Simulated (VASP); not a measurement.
**GW on SiO2**

Wanted: how far GW moves the Kohn-Sham levels of SiO2. The cell has space group R32, a computed entry that need not be the common form of this compound. The start is a computed cell from the Materials Project.

Calculated with VASP 6.6.1; r2SCAN; plane waves and PAW (Si_GW, O_GW), in the first sound run; inputs show where later runs differ.

## Step 1: Set-up

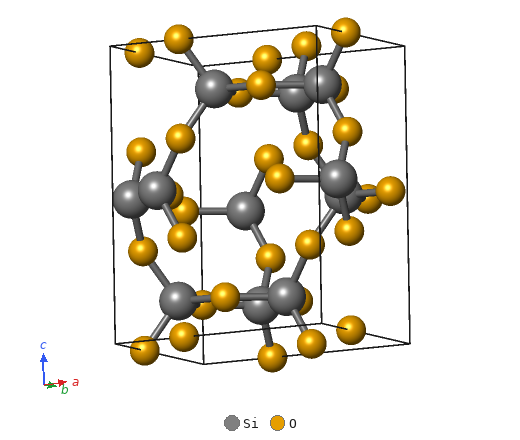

The starting structure, seen slightly off an axis (silicon grey, oxygen orange). This picture shows the conventional cell, with its axes. Bonds to atoms that aren't drawn are left out. Some periodic images of atoms are drawn too.

## Step 2: Ground state

The orbitals come from a self-consistent r2SCAN run with a tight EDIFF and a narrow smearing. KPOINTS_OPT adds the bands along a path, which shows whether the mesh holds the band edges.

File INCAR:

```
SYSTEM = SiO2
PREC = Accurate
ENCUT = 440
EDIFF = 1E-08
NELM = 100
ISMEAR = 0
SIGMA = 0.01
LREAL = .FALSE.
ALGO = Normal
METAGGA = R2SCAN
LASPH = .TRUE.
NBANDS = 33
LORBIT = 11
LWAVE = .TRUE.
LCHARG = .FALSE.
KPAR = 8
```

File POSCAR:

```
SiO2
1.0
    3.9755720963      2.2952976200      2.6165425814
   -3.9755720963      2.2952976200      2.6165425814
    0.0000000000     -4.5905952400      2.6165425814
Si O
3 6
Direct
    0.7156709200      0.2843290800      0.5000000000
    0.5000000000      0.7156709200      0.2843290800
    0.2843290800      0.5000000000      0.7156709200
    0.3094882300      0.6905117700      0.5000000000
    0.5000000000      0.3094882300      0.6905117700
    0.6905117700      0.5000000000      0.3094882300
    0.0000000000      0.3335183400      0.6664816700
    0.6664816700      0.0000000000      0.3335183400
    0.3335183400      0.6664816700      0.0000000000
```

File KPOINTS:

```
Automatic mesh
0
Gamma
4 4 4
0 0 0
```

File KPOINTS_OPT:

```
Line mode
8
Line-mode
Reciprocal
  0.00000000   0.00000000   0.00000000 GAMMA
  0.44162533  -0.55837467   0.44162533 P

  0.44162533  -0.55837467   0.44162533 P
  0.50000000  -0.50000000   0.50000000 Z

  0.50000000  -0.50000000   0.50000000 Z
  0.38325066   0.38325066   0.38325066 Q

  0.38325066   0.38325066   0.38325066 Q
  0.00000000   0.00000000   0.00000000 GAMMA

  0.00000000   0.00000000   0.00000000 GAMMA
  0.50000000  -0.50000000   0.00000000 F

  0.50000000  -0.50000000   0.00000000 F
  0.55837467  -0.44162533  -0.44162533 P1

  0.55837467  -0.44162533  -0.44162533 P1
  0.61674934  -0.38325066  -0.38325066 Q1

  0.61674934  -0.38325066  -0.38325066 Q1
  0.50000000   0.00000000   0.00000000 L

  0.50000000   0.00000000   0.00000000 L
  0.50000000  -0.50000000   0.50000000 Z
```

PAW data sets: Si_GW and O_GW (PBE family, release 64).

The run is started by

```bash
$ mpirun -np 8 vasp_std
```

Log:

```text
[banner, memory and clock lines left out]
running    8 mpi-ranks, on    1 nodes
 distrk:  each k-point on    1 cores,    8 groups
 distr:  one band on    1 cores,    1 groups

 POSCAR found type information on POSCAR SiO
 POSCAR found :  2 types and       9 ions
|                                                                             |
|           W    W    AA    RRRRR   N    N  II  N    N   GGGG   !!!           |
|           W    W   A  A   R    R  NN   N  II  NN   N  G    G  !!!           |
|           W    W  A    A  R    R  N N  N  II  N N  N  G       !!!           |
|           W WW W  AAAAAA  RRRRR   N  N N  II  N  N N  G  GGG   !            |
|           WW  WW  A    A  R   R   N   NN  II  N   NN  G    G                |
|           W    W  A    A  R    R  N    N  II  N    N   GGGG   !!!           |
|                                                                             |
|     For optimal performance we recommend to set                             |
|       NCORE = 2 up to number-of-cores-per-socket                            |
|     NCORE specifies how many cores store one orbital (NPAR=cpu/NCORE).      |
|     This setting can greatly improve the performance of VASP for DFT.       |
|     The default, NCORE=1 might be grossly inefficient on modern             |
|     multi-core architectures or massively parallel machines. Do your        |
|     Unfortunately you need to use the default for GW and RPA                |
|     calculations (for HF NCORE is supported but not extensively tested      |
|     yet).                                                                   |
|                                                                             |

|                                                                             |
|               ----> ADVICE to this user running VASP <----                  |
|                                                                             |
|     You enforced a specific xc type in the INCAR file but a different       |
|     [... a line on the potential file left out ...]
|     I HOPE YOU KNOW WHAT YOU ARE DOING!                                     |
|                                                                             |

 LDA part: xc-table for (None), standard interpolation
 POSCAR, INCAR and KPOINTS ok, starting setup
 FFT: planning ... GRIDC
 FFT: planning ... GRID_SOFT
 FFT: planning ... GRID
 WAVECAR not read
 entering main loop
       N       E                     dE             d eps       ncg     rms          rms(c)
DAV:   1     0.411428410075E+03    0.41143E+03   -0.21812E+04   946   0.120E+03
DAV:   2    -0.679849196292E+02   -0.47941E+03   -0.45025E+03  1340   0.487E+02
DAV:   3    -0.111858046241E+03   -0.43873E+02   -0.43469E+02  1252   0.145E+02
DAV:   4    -0.113619216151E+03   -0.17612E+01   -0.17551E+01  1264   0.375E+01
DAV:   5    -0.113682749073E+03   -0.63533E-01   -0.63500E-01  1288   0.570E+00    0.169E+01
DAV:   6    -0.887813167893E+02    0.24901E+02   -0.18851E+01  1396   0.270E+01    0.549E+00
DAV:   7    -0.890270322434E+02   -0.24572E+00   -0.30559E+00  1354   0.133E+01    0.366E+00
DAV:   8    -0.892264737126E+02   -0.19944E+00   -0.71724E-01  1404   0.907E+00    0.183E+00
DAV:   9    -0.891547365674E+02    0.71737E-01   -0.33931E-01  1404   0.527E+00    0.179E-01
DAV:  10    -0.891602456736E+02   -0.55091E-02   -0.89131E-03  1172   0.807E-01    0.102E-01
DAV:  11    -0.891612127858E+02   -0.96711E-03   -0.13226E-03  1268   0.295E-01    0.473E-02
DAV:  12    -0.891614132613E+02   -0.20048E-03   -0.73002E-04  1444   0.230E-01    0.413E-02
DAV:  13    -0.891614308783E+02   -0.17617E-04   -0.22519E-04  1395   0.152E-01    0.143E-02
DAV:  14    -0.891614409533E+02   -0.10075E-04   -0.23860E-05  1188   0.571E-02    0.269E-03
DAV:  15    -0.891614422727E+02   -0.13194E-05   -0.55781E-06  1410   0.197E-02    0.384E-03
DAV:  16    -0.891614426643E+02   -0.39161E-06   -0.10603E-06  1308   0.130E-02    0.105E-03
DAV:  17    -0.891614426937E+02   -0.29384E-07   -0.21070E-07  1444   0.384E-03    0.346E-04
DAV:  18    -0.891614427159E+02   -0.22228E-07   -0.10557E-08   868   0.815E-04    0.218E-04
DAV:  19    -0.891614427116E+02    0.43296E-08   -0.29274E-09   776   0.666E-04
   1 F= -.89161443E+02 E0= -.89161443E+02  d E =-.853402E-18
 Start KPOINTS_OPT (optional k-point list driver)
k-point batch [1-13\72]
       N       E                     dE             ncg
DAV:   1     0.114080159016E+04   -0.10468E+05      946
DAV:   2    -0.473946568047E+04   -0.58803E+04     1372
DAV:   3    -0.525907540452E+04   -0.51961E+03     1204
DAV:   4    -0.528580956580E+04   -0.26734E+02     1386
DAV:   5    -0.528653511549E+04   -0.72555E+00     1234
DAV:   6    -0.528657399843E+04   -0.38883E-01     1484
DAV:   7    -0.528657458397E+04   -0.58553E-03     1297
DAV:   8    -0.528657461446E+04   -0.30497E-04     1420
DAV:   9    -0.528657461492E+04   -0.45468E-06     1214
DAV:  10    -0.528657461496E+04   -0.42902E-07      916
DAV:  11    -0.528657461496E+04   -0.14679E-08      779
[...]
k-point batch [66-72\72]
       N       E                     dE             ncg
DAV:   1     0.627497630192E+04   -0.66504E+04      478
DAV:   2     0.291021304239E+04   -0.33648E+04      732
DAV:   3     0.259319865020E+04   -0.31701E+03      644
DAV:   4     0.257556990705E+04   -0.17629E+02      714
DAV:   5     0.257509330466E+04   -0.47660E+00      707
DAV:   6     0.257507100586E+04   -0.22299E-01      788
DAV:   7     0.257507066124E+04   -0.34462E-03      682
DAV:   8     0.257507064234E+04   -0.18903E-04      756
DAV:   9     0.257507064197E+04   -0.37056E-06      700
DAV:  10     0.257507064194E+04   -0.25564E-07      506
DAV:  11     0.257507064194E+04   -0.19668E-08      419
 writing wavefunctions
```

The job ended after 2.5 min (8 MPI ranks of AMD EPYC 7R43, shared host; peak memory 2 GiB; 20 min of CPU time).

The logs omit lines about the potential files and the build; timing stands in the text.

From OUTCAR (step 2):

```text
ion  position               nearest neighbor table
   1  0.716  0.284  0.500-   8 1.61   7 1.61   5 1.62   6 1.62   2 2.97   3 2.97   3 3.08   2 3.08

  LATTYP: Found a trigonal (rhomboedric) cell.
 ALAT       =     5.2839246529
 COS(alpha) =    -0.1321814394

 Subroutine GETGRP returns: Found  6 space group operations
 (whereof  6 operations were pure point group operations)

The static configuration has the point symmetry D_3 .

 Found     13 irreducible k-points:

   k-points           NKPTS =     13   k-points in BZ     NKDIM =     13   number of bands    NBANDS=     33

   dimension x,y,z NGX =    36 NGY =   36 NGZ =   36
   dimension x,y,z NGXF=    72 NGYF=   72 NGZF=   72

   ENCUT  =  440.0 eV  32.34 Ry    5.69 a.u.   9.04  9.04  9.04*2*pi/ulx,y,z

   NELECT =      48.0000    total number of electrons

 k-points in reciprocal lattice and weights: Automatic mesh
   0.00000000  0.00000000  0.00000000       0.016
   0.25000000  0.00000000 -0.00000000       0.094
   0.50000000  0.00000000 -0.00000000       0.047
   0.25000000  0.25000000 -0.00000000       0.094
   0.50000000  0.25000000 -0.00000000       0.188
  -0.25000000  0.25000000  0.00000000       0.094
   0.50000000  0.50000000 -0.00000000       0.047
   0.25000000  0.25000000  0.25000000       0.031
   0.50000000  0.25000000  0.25000000       0.094
  -0.25000000  0.25000000  0.25000000       0.094
   0.50000000  0.50000000  0.25000000       0.094
  -0.25000000  0.50000000  0.25000000       0.094
   0.50000000  0.50000000  0.50000000       0.016

 average (electrostatic) potential at core
       1 -74.2197       2 -74.2197       3 -74.2197       4 -78.1786       5 -78.1786
       6 -78.1786       7 -78.3238       8 -78.3238       9 -78.3238

 E-fermi :  -1.3652

 k-point     1 :       0.0000    0.0000    0.0000
  band No.  band energies     occupation
    ...
     20      -2.2481      2.00000
     21      -2.2481      2.00000
     22      -1.7680      2.00000
     23      -1.7680      2.00000
     24      -1.4220      2.00000
     25       4.9517      0.00000
     26       8.4921      0.00000
     27       8.8756      0.00000
     28       9.0673      0.00000
     29       9.0673      0.00000
    ...

 k-point     2 :       0.2500    0.0000   -0.0000
  band No.  band energies     occupation
    ...
     20      -2.3087      2.00000
     21      -2.2420      2.00000
     22      -2.0767      2.00000
     23      -1.6238      2.00000
     24      -1.5067      2.00000
     25       5.5160      0.00000
     26       8.0367      0.00000
     27       8.6859      0.00000
     28       9.2118      0.00000
     29       9.3883      0.00000
    ...

 k-point     3 :       0.5000    0.0000   -0.0000
  band No.  band energies     occupation
    ...
     20      -2.4804      2.00000
     21      -2.2728      2.00000
     22      -2.2113      2.00000
     23      -1.6996      2.00000
     24      -1.4584      2.00000
     25       6.6280      0.00000
     26       7.0413      0.00000
     27       8.3705      0.00000
     28       9.1401      0.00000
     29       9.9782      0.00000
    ...

  Total       -2.0969069     -2.0969069     -1.8149387      0.0000000     -0.0000000     -0.0000000
  in kB      -23.4515760    -23.4515760    -20.2980753      0.0000000     -0.0000000     -0.0000000
  external PRESSURE =     -22.4004091 kB  Pullay stress =       0.0000000 kB

  energy-cutoff  :      440.00
  volume of cell :      143.26
      direct lattice vectors                 reciprocal lattice vectors
     3.975572096  2.295297620  2.616542581     0.125768063  0.072612225  0.127394576
    -3.975572096  2.295297620  2.616542581    -0.125768063  0.072612225  0.127394576
     0.000000000 -4.590595240  2.616542581     0.000000000 -0.145224450  0.127394576

 POSITION                                       TOTAL-FORCE (eV/Angst)
 -----------------------------------------------------------------------------------
      1.71483      0.00000      3.92481        -0.039887     -0.000000      0.000000
     -0.85742      1.48509      3.92481         0.019943     -0.034543      0.000000
     -0.85742     -1.48509      3.92481         0.019943      0.034543      0.000000
     -1.51479      0.00000      3.92481         0.009228     -0.000000     -0.000000
      0.75739     -1.31184      3.92481        -0.004614      0.007992      0.000000
      0.75739      1.31184      3.92481        -0.004614     -0.007992      0.000000
     -1.32593     -2.29402      2.61654        -0.001936      0.003354      0.000000
      2.64965     -0.00127      2.61654        -0.001936     -0.003354      0.000000
     -1.32372      2.29530      2.61654         0.003873     -0.000000      0.000000
 -----------------------------------------------------------------------------------
    total drift:                                0.000001      0.000000     -0.000106

  FREE ENERGIE OF THE ION-ELECTRON SYSTEM (eV)
  ---------------------------------------------------
  free  energy   TOTEN  =       -89.1614427116 eV

  energy  without entropy=      -89.1614427116  energy(sigma->0) =      -89.16144271

 total charge
# of ion       s       p       d       tot
------------------------------------------
    1        0.600   0.959   0.523   2.082
    2        0.600   0.959   0.523   2.082
    3        0.600   0.959   0.523   2.082
    4        1.532   3.659   0.000   5.191
    5        1.532   3.659   0.000   5.191
    6        1.532   3.659   0.000   5.191
    7        1.526   3.686   0.000   5.212
    8        1.526   3.686   0.000   5.212
    9        1.526   3.686   0.000   5.212
--------------------------------------------------
tot         10.975  24.911   1.570  37.456

[... 3 further parts left out ...]
```

The PAW data sets were made with PBE, which is usual practice but a small mismatch for other functionals.

Numbers from this step:

```
free energy (TOTEN)               : -89.1614 eV
Fermi energy                      : -1.365 eV
pressure                          : -2.240 GPa
least gap on mesh and path        : 6.359 eV
least direct gap on mesh and path : 6.374 eV
```

The highest empty bands on the path are converged less tightly, to about 0.1 eV. The electronic bands at the labelled points (eV, zero at the valence-band top; v1 is the highest filled band, c1 the lowest empty one):

| point | v4 | v3 | v2 | v1 | c1 | c2 | c3 | c4 |
| --- | --- | --- | --- | --- | --- | --- | --- | --- |
| Γ | -0.84 | -0.36 | -0.36 | -0.01 | 6.36 | 9.90 | 10.28 | 10.47 |
| P | -0.98 | -0.93 | -0.90 | -0.61 | 9.27 | 9.82 | 10.04 | 10.74 |
| Z | -1.00 | -1.00 | -0.79 | -0.79 | 9.32 | 9.79 | 10.42 | 10.42 |
| Q | -0.99 | -0.93 | -0.73 | -0.40 | 9.20 | 9.74 | 9.77 | 10.70 |
| Γ | -0.84 | -0.36 | -0.36 | -0.01 | 6.36 | 9.90 | 10.28 | 10.47 |
| F | -0.98 | -0.82 | -0.46 | -0.17 | 8.69 | 9.42 | 9.55 | 10.03 |
| P1 | -0.98 | -0.93 | -0.90 | -0.61 | 9.27 | 9.82 | 10.04 | 10.74 |
| Q1 | -0.99 | -0.93 | -0.73 | -0.40 | 9.20 | 9.74 | 9.77 | 10.70 |
| L | -0.87 | -0.80 | -0.29 | -0.05 | 8.04 | 8.45 | 9.78 | 10.55 |
| Z | -1.00 | -1.00 | -0.79 | -0.79 | 9.32 | 9.79 | 10.42 | 10.42 |

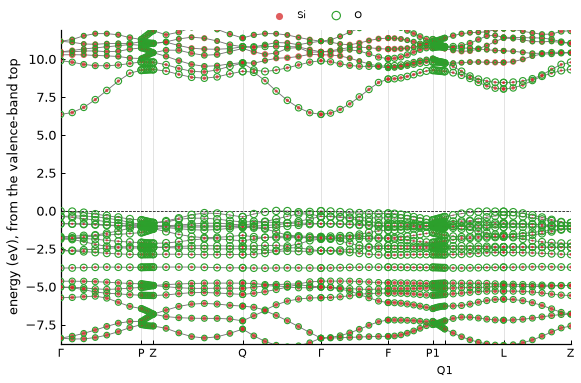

Electronic bands along the path; dots are coloured as in the legend, and their area grows with the weight.

The cell has a gap of 6.36 eV on mesh and path and a pressure of -2.2 GPa, which holds the misfit of the given cell and coordinates with this functional, and any error of cutoff, mesh and data sets.

## Step 3: Empty bands

ALGO = Exact makes the empty bands from the converged ground state in one step. LOPTICS writes the k-derivatives of the orbitals (WAVEDER), which give the long-wavelength limit of the screening.

File INCAR:

```
SYSTEM = SiO2
PREC = Accurate
ENCUT = 440
ISMEAR = 0
SIGMA = 0.01
LREAL = .FALSE.
METAGGA = R2SCAN
LASPH = .TRUE.
NBANDS = 240
ALGO = Exact
NELM = 1
LWAVE = .TRUE.
LCHARG = .FALSE.
LOPTICS = .TRUE.
NEDOS = 1000
CSHIFT = 0.1
```

POSCAR is that of step 2.

KPOINTS is that of step 2.

The run is started by

```bash
$ mpirun -np 8 vasp_std
```

Log:

```text
[banner, memory and clock lines left out]
running    8 mpi-ranks, on    1 nodes
 distrk:  each k-point on    8 cores,    1 groups
 distr:  one band on    1 cores,    8 groups

 POSCAR found type information on POSCAR SiO
 POSCAR found :  2 types and       9 ions
 [... a notice as in an earlier step ...]

 [... a notice as in an earlier step ...]

 LDA part: xc-table for (None), standard interpolation
 found WAVECAR, reading the header
  number of bands has changed, file:    33 present:   240
  trying to continue reading WAVECAR, but it might fail
 POSCAR, INCAR and KPOINTS ok, starting setup
 FFT: planning ... GRIDC
 FFT: planning ... GRID_SOFT
 FFT: planning ... GRID
 reading WAVECAR
 random initialization beyond band           33
 the WAVECAR file was read successfully
 initial charge from wavefunction
 entering main loop
       N       E                     dE             d eps       ncg     rms          rms(c)
DIA:   1    -0.891614427014E+02   -0.89161E+02    0.00000E+00     0   0.000E+00
   1 F= -.89161443E+02 E0= -.89161443E+02  d E =-.647377E-80
 writing wavefunctions
 optical routines
 imaginary and real dielectric function
 direction            1
 direction            2
 direction            3
```

The job ended after 2.9 min (8 MPI ranks; peak memory 3.8 GiB; 23 min of CPU time).

OUTCAR, selected parts (step 3):

```text
The static configuration has the point symmetry D_3 .

 Found     13 irreducible k-points:

   k-points           NKPTS =     13   k-points in BZ     NKDIM =     13   number of bands    NBANDS=    240

   NELECT =      48.0000    total number of electrons

 E-fermi :  -1.2896

 k-point     1 :       0.0000    0.0000    0.0000
  band No.  band energies     occupation
    ...
     20      -2.2481      2.00000
     21      -2.2481      2.00000
     22      -1.7680      2.00000
     23      -1.7680      2.00000
     24      -1.4220      2.00000
     25       4.9518      0.00000
     26       8.4921      0.00000
     27       8.8756      0.00000
     28       9.0673      0.00000
     29       9.0673      0.00000
    ...

 k-point     2 :       0.2500    0.0000   -0.0000
  band No.  band energies     occupation
    ...
     20      -2.3086      2.00000
     21      -2.2419      2.00000
     22      -2.0767      2.00000
     23      -1.6237      2.00000
     24      -1.5067      2.00000
     25       5.5160      0.00000
     26       8.0367      0.00000
     27       8.6859      0.00000
     28       9.2119      0.00000
     29       9.3883      0.00000
    ...

  Total       -2.0981720     -2.0981720     -1.8164554     -0.0000000      0.0000000      0.0000000
  in kB      -23.4657252    -23.4657252    -20.3150374     -0.0000000      0.0000000      0.0000000
  external PRESSURE =     -22.4154959 kB  Pullay stress =       0.0000000 kB

 POSITION                                       TOTAL-FORCE (eV/Angst)
 -----------------------------------------------------------------------------------
      1.71483      0.00000      3.92481        -0.039888      0.000000      0.000000
     -0.85742      1.48509      3.92481         0.019944     -0.034544     -0.000000
     -0.85742     -1.48509      3.92481         0.019944      0.034544     -0.000000
     -1.51479      0.00000      3.92481         0.009196      0.000000      0.000000
      0.75739     -1.31184      3.92481        -0.004598      0.007964     -0.000000
      0.75739      1.31184      3.92481        -0.004598     -0.007964     -0.000000
     -1.32593     -2.29402      2.61654        -0.001929      0.003341     -0.000000
      2.64965     -0.00127      2.61654        -0.001929     -0.003341     -0.000000
     -1.32372      2.29530      2.61654         0.003858      0.000000     -0.000000
 -----------------------------------------------------------------------------------
    total drift:                                0.000001      0.000000     -0.000106

  FREE ENERGIE OF THE ION-ELECTRON SYSTEM (eV)
  ---------------------------------------------------
  free  energy   TOTEN  =       -89.1614427014 eV

  energy  without entropy=      -89.1614427014  energy(sigma->0) =      -89.16144270

 plasma frequency squared (from intraband transitions) (eV^2)
  --------------------------------------------------------------------------------------
       0.000       0.000       0.000
       0.000       0.000       0.000
       0.000       0.000       0.000

[... 7 parts as in an earlier step ...]

[... 5 further parts left out ...]
```

WAVECAR now holds 240 bands for 48 electrons. Its independent-particle dielectric tensor has xx, yy, zz = 2.1, 2.1, 2.1 on this mesh, which isn't tested for convergence in mesh or bands and lacks local fields.

(Continued in part 2 of 3.)

[Lines on the potential files, build, host, timing and source positions are cut from VASP's logs without a mark.]

[Logs are printed without paths, hosts, clocks, repeated set-up lines and the standing remarks that a program may print on its own settings, such as how far it seeks lower states.]

[Hosts, paths, dates, database ids (printed as entryN), source tags and the programs' standing remarks are cut or masked in the printed files.]

[Pressures printed for these runs are not shown converged in the cutoff: they can be off by several GPa and have the wrong sign.]

[In band tables of VASP the shares of atoms and orbitals are scaled to a sum of 1 inside the atoms' spheres.]
